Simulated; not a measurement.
**Run report: AlGaN$_{2}$, single-point calculation**

System: AlGaN$_{2}$ (8 atoms in the cell).
Method: DFT LDA, scalar-relativistic, plane waves, PAW, no spin polarisation.

The structure derives from a Materials Project entry. Figures and captions count atoms from 1; the log counts them from 0 in places.

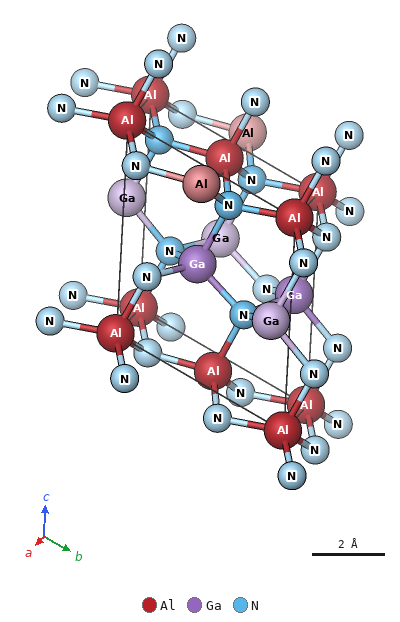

Figure 1. The input geometry (ball-and-stick view of the cell of the calculation, seen slightly off an axis; neighbours outside the cell are drawn fainter).

## The input
```yaml
crystal:
  lattice:
    - [-3.1190998339, 0.0, 0.0]
    - [0.0, 5.4024393862, 0.0]
    - [1.5595499169, -2.7012196931, -5.053052909]
  atoms:
    - { symbol: Al, position: [-0.0004659309, -0.0066268226, 0.0019910591] }
    - { symbol: Al, position: [0.5009940129, 0.5071549046, -0.0009348951] }
    - { symbol: Ga, position: [0.2997990742, 0.9278171008, 0.5245765035] }
    - { symbol: Ga, position: [0.7030424276, 0.4083577344, 0.4811065001] }
    - { symbol: "N", position: [0.4521975927, 0.1176199666, 0.9008738057] }
    - { symbol: "N", position: [0.9348928838, 0.6028038432, 0.8733071473] }
    - { symbol: "N", position: [0.1593065954, 0.1784194692, 0.3715614518] }
    - { symbol: "N", position: [0.7138333343, 0.6947204606, 0.3747184076] }
basis:
  ecutwfc: 520.0
kpoints:
  mp_grid: { grid: [8, 8, 8] }
hamiltonian:
  xc: lda
scf:
  occupations: { method: gaussian, width: 0.05 }
output:
  forces: true
  stress: true
  eigenvalues: true
  write_density: true
  write_potential: true
  elf: true
  volumetric_format: npy
```

Launch command:
```bash
dft run input.yaml --threads 2 --pin off --max-ram 4096MiB --backend cpu --events-out ev --progress --plain --runs-dir out
```

## The program's output
```
Engine: dft, x86_64-unknown-linux-gnu
Pseudopotentials: kind: paw
Pseudopotential: Al, paw, valence charge 3, recommended cutoff 420 eV (normal), Al.paw
Pseudopotential: Ga, paw, valence charge 13, recommended cutoff 420 eV (normal), Ga.paw
Pseudopotential: N, paw, valence charge 5, recommended cutoff 420 eV (normal), N.paw
Functional definition: SPW92
  exchange = slater_x
  correlation = pw_c
Crystal: 8 atoms, lattice volume = 85.148 Å³
Basis set: ecut = 520 eV, 2245 PW (Γ)
Bands: 34, of which v1, the nominal top of the filled ones, is band 26 counted from 1 (25 counted from 0)
Symmetry: 1 space group operations
Space group: P1 (ITA 1), of the structure as read, at distance tolerance 4.4e-5 Å
k-points: 260 of 512 (time reversal used)
Non-local potential: Al, projectors of the file, l = 0: 2, l = 1: 2, l = 2: 1
Non-local potential: Ga, projectors of the file, l = 0: 2, l = 1: 2, l = 2: 3, l = 3: 1
Non-local potential: N, projectors of the file, l = 0: 2, l = 1: 2, l = 2: 1
PAW form: soft (Blöchl's): semilocal exchange-correlation on the pseudo side does not see the compensation charge
PAW frozen core: Al, regenerated for the run's functional, and the local potential with it (the file was generated under x = pbe(κ = 0.804, μ = 0.2195149727645171), c = pbe(β = 0.06672455060314922))
PAW frozen core: Ga, regenerated for the run's functional, and the local potential with it (the file was generated under x = pbe(κ = 0.804, μ = 0.2195149727645171), c = pbe(β = 0.06672455060314922))
PAW frozen core: N, regenerated for the run's functional, and the local potential with it (the file was generated under x = pbe(κ = 0.804, μ = 0.2195149727645171), c = pbe(β = 0.06672455060314922))
PAW one-centre angular grid: Al, 110 points (default); XC on 64 Gauss nodes
PAW one-centre angular grid: Ga, 590 points (default); XC on 64 Gauss nodes
PAW one-centre angular grid: N, 110 points (default); XC on 64 Gauss nodes
Initial density: superposition of atomic densities (neutral atoms: chi_scale 0, normalization atom), corrected by the library's trained network
Initial wavefunctions: pseudopotential atomic-orbital guess
Functional: x = slater, c = lda
SCF iter   1: F=—  HF=-9943.673703 eV  |F-HF|=—  |Δ(HF+E_count)|=         —  Δρ=1.18e-2  dr2=1.22e-1  ethr=1.77e-3  ⟨swp⟩=6.5  Hψ=39642  notcnv=0  defer=17
preconditioner: auto → Resta (q_TF=auto, 2.513 Å⁻¹)  ε∞=4.4  [insulator: Δε(μ)=2.910 eV  Ē_g=15.651 eV  σ=0.050 eV  W_gap=1.00  n_scr=22 (ndim 8)  ℏωp=29.0 eV  f_vac=0.000  D(μ)=0.00/eV (n_scr^D=0)  ε∞_Penn≈4.4]
SCF iter   2: F=—  HF=-9943.638755 eV  |F-HF|=—  |Δ(HF+E_count)|=   3.49e-2  Δρ=3.67e-3  dr2=7.65e-3  ethr=2.34e-4  ⟨swp⟩=2.4  Hψ=15980  notcnv=0  defer=794
SCF iter   3: F=—  HF=-9943.636353 eV  |F-HF|=—  |Δ(HF+E_count)|=   2.40e-3  Δρ=1.60e-3  dr2=1.69e-3  ethr=1.47e-5  ⟨swp⟩=1.1  Hψ=8286  notcnv=0  defer=794
SCF iter   4: F=—  HF=-9943.635685 eV  |F-HF|=—  |Δ(HF+E_count)|=   6.68e-4  Δρ=2.50e-4  dr2=5.48e-5  ethr=3.24e-6  ⟨swp⟩=2.0  Hψ=10981  notcnv=0  defer=794
SCF iter   5: F=—  HF=-9943.635676 eV  |F-HF|=—  |Δ(HF+E_count)|=   8.97e-6  Δρ=1.38e-4  dr2=2.18e-5  ethr=1.05e-7  ⟨swp⟩=2.0  Hψ=14772  notcnv=0  defer=794
SCF iter   6: F=—  HF=-9943.635669 eV  |F-HF|=—  |Δ(HF+E_count)|=   6.35e-6  Δρ=2.28e-5  dr2=4.89e-7  ethr=4.19e-8  ⟨swp⟩=2.0  Hψ=13685  notcnv=0  defer=794
SCF iter   7: F=—  HF=-9943.635669 eV  |F-HF|=—  |Δ(HF+E_count)|=   9.53e-8  Δρ=1.37e-5  dr2=1.20e-7  ethr=1.92e-10  ⟨swp⟩=13.1  Hψ=77065  notcnv=0
SCF iter   8: F=-9943.635669 eV  HF=-9943.635669 eV  |F-HF|=1.69e-9  |Δ(HF+E_count)|=   1.16e-7  Δρ=3.80e-6  dr2=7.91e-9  ethr=1.92e-10  ⟨swp⟩=8.7  Hψ=60935  notcnv=0
SCF 1 converged in 8 iterations: F = -9943.635669 eV  dr2 = 7.91e-9
  Residual-converged pass: ⟨swp⟩=1.0  Hψ=9880  notcnv=0  max |occ|·‖R‖ = 7.1e-9 eV (tolerance 1.0e-8 eV)  dr2=7.91e-9  dr2_onsite=2.74e-9  max |Δocc| = 0.0e0
  greatest PAW one-centre occupation: 0.996 electrons in one spin orbital (limit 2), on the Ga atom at site 3 (counted from 0), in its partial waves of l = 2
```

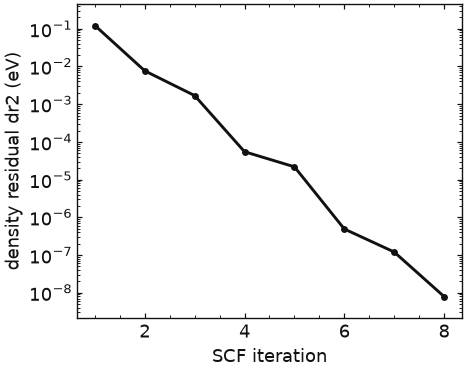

Figure 2. Convergence of the self-consistent field: density residual dr2 against the SCF iteration. The residual falls at every step.

```
SCF converged after 8 iterations
Free energy (F): -9943.635669 eV
Harris-Foulkes:  -9943.635669 eV  (|F-HF|=1.69e-9)
Internal energy: -9943.635669 eV  (E = F + TS)
E sigma→0 (E₀):  -9943.635669 eV
Fermi energy:    10.083790 eV
--- Per-component energies (eV) ---
  E_band       = 1.557990
  E_kinetic    = 814.140664
  E_local      = -5083.839824  (includes V_loc(G=0)·N_el)
  E_nonlocal   = 1071.776031
  E_hartree    = 2308.180076
  E_xc         = -457.830152
  E_vxc        = -484.817204  (∫ρ·V_xc dr)
  E_paw        = -5194.732953  (= ΣΔE_a)
  E_vpaw       = -932.058802  (= ΣTr[D̂ρ^β])
  E_aug_tail   = 0.000004  (compensation charges beyond the density's cutoff)
  E_ewald      = -3405.218085
  E_core_change = 3.888569  (= ΣΔE_core)
  E_smearing   = -0.000000  (= −TS)
  E_closure    = -0.000000  (closes the sum)
  Σ components = -9943.635669   (vs F -9943.635669, Δ=0.00e0)
--- Forces (eV/Å), atoms counted from 1 ---
  atom   1  Al    -0.01393035     0.11576032     0.00600726
  atom   2  Al     0.01287323    -0.14845236    -0.03784353
  atom   3  Ga     0.86749033     0.16321518     1.02813129
  atom   4  Ga    -0.97281342     0.08504215    -0.81906846
  atom   5  N      0.03179392     0.00755348     0.08360827
  atom   6  N      0.00827234     0.01822547    -0.16964860
  atom   7  N     -0.11721578    -0.04288245    -0.06315971
  atom   8  N      0.18352995    -0.19845936    -0.02797475
  max |Σ_I F_I| component: 5.18e-5 eV/Å
--- Stress (GPa, compression-positive) ---
       -0.489749      -0.239849      -0.218301
       -0.239849      -0.369739      -0.259039
       -0.218301      -0.259040      -0.048952
  P = ⅓ Tr σ = -0.3028 GPa (-3.028 kbar)
--- Band table (eV; the first three rows and the last of 260) ---
  k-point 0: bands = ["-7.1821", "-6.0659", "-5.9042", "-5.2313", "-4.7837", "-4.7696", "-4.6811", "-4.6211", "-4.5024", "-4.4889", "-4.4304", "-3.8387", "-3.5455", "-3.0270", "1.6251", "1.9453", "2.6874", "6.5708", "6.6612", "6.8823", "7.0749", "7.4249", "7.4338", "8.4403", "8.5435", "8.5929", "11.5747", "13.0511", "13.5581", "14.1478", "16.3216", "17.5404", "18.2035", "18.5340"]
  k-point 1: bands = ["-7.1305", "-6.0706", "-5.9232", "-5.2536", "-4.7837", "-4.7697", "-4.6800", "-4.6208", "-4.5026", "-4.4891", "-4.4306", "-3.8308", "-3.6732", "-3.0181", "1.7614", "2.1007", "2.8358", "6.1547", "6.4592", "7.0969", "7.1661", "7.4468", "7.4586", "8.0602", "8.5156", "8.5666", "11.8949", "12.9063", "13.8599", "14.1894", "16.2914", "17.7100", "18.1262", "18.4761"]
  k-point 2: bands = ["-6.9856", "-6.0851", "-5.9835", "-5.3028", "-4.7836", "-4.7698", "-4.6771", "-4.6197", "-4.5033", "-4.4895", "-4.4315", "-4.0054", "-3.7693", "-2.9971", "1.9540", "2.7169", "3.2036", "5.4577", "6.2337", "6.9407", "7.2099", "7.3874", "7.5095", "7.5347", "8.4436", "8.4996", "12.5617", "13.0527", "14.0685", "14.2825", "16.2970", "17.6092", "17.9309", "18.7048"]
  k-point 259: bands = ["-6.1311", "-6.0806", "-5.5154", "-5.1398", "-4.7026", "-4.6629", "-4.6334", "-4.5869", "-4.4577", "-4.4086", "-3.8370", "-3.7507", "-2.9850", "-2.9536", "1.7576", "2.3072", "2.6750", "3.8037", "4.6030", "6.0271", "6.3103", "6.6177", "6.6705", "6.9139", "7.1069", "7.6861", "12.9805", "13.4460", "13.7373", "14.4322", "15.4579", "16.2524", "17.3808", "18.4448"]
```

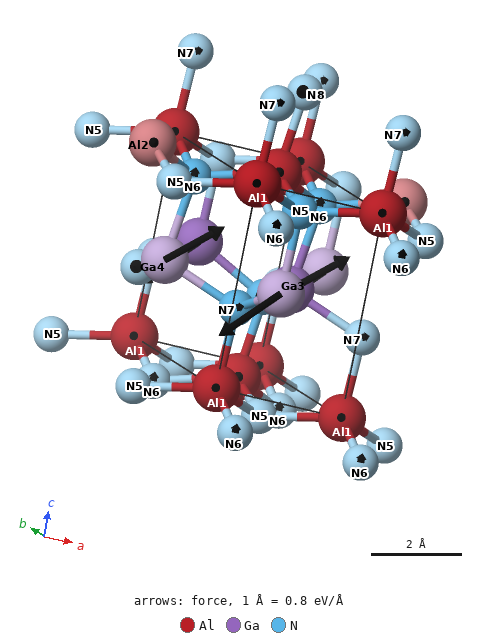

Figure 3. Forces on the atoms as black arrows (ball-and-stick view of the cell of the calculation, seen slightly off an axis; neighbours outside the cell are drawn fainter; atoms are numbered from 1 in the order of the input); the smallest are left out. The largest act on Ga3 (1.36 eV/Å); Ga4 (1.27 eV/Å). The geometry is not a stationary point of this energy.

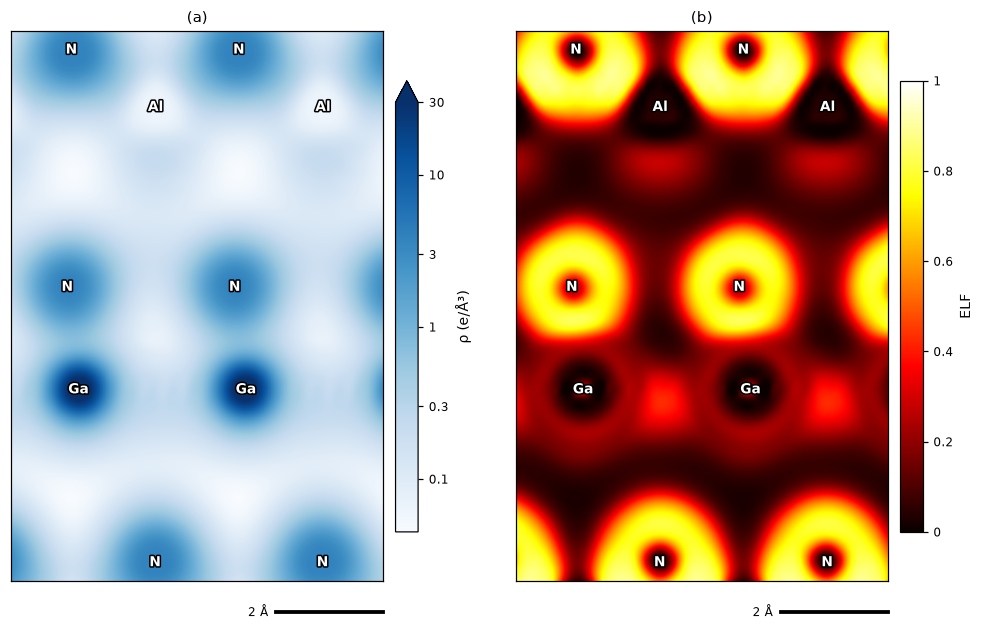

Figure 4. (a) valence pseudo-density; (b) ELF on the (011) plane of the conventional cell. The plane passes through Al, Ga and N nuclei. Al–N (1.90 Å): the density is about 0.68 e/Å³ at the midpoint; the ELF peaks at about 0.90 between the atoms (a polar covalent bond). Ga–N (1.94 Å): ρ is about 0.75 e/Å³ halfway; the ELF is about 0.45 at the midpoint. Away from the nuclei the density in this plane falls to 0.04 e/Å³ at its lowest. Core electrons are frozen (PAW), so the fields are smoothed inside the atomic spheres.

## Key numbers

```tsv
quantity	value
outcome	converged
space group (tolerance 0.01 Å)	P1 (1)
electrons treated	52
free energy	−9943.6357 eV
Fermi energy	10.084 eV
gap on the k-point mesh	2.98 eV
pressure	−0.30 GPa
largest force (length of the vector)	1.355 eV/Å
hardware	2 threads of AMD EPYC (Zen 5), 32 GiB of memory available, shared host
wall time	22 s (CPU time 43 s)
peak memory	0.96 GiB
```
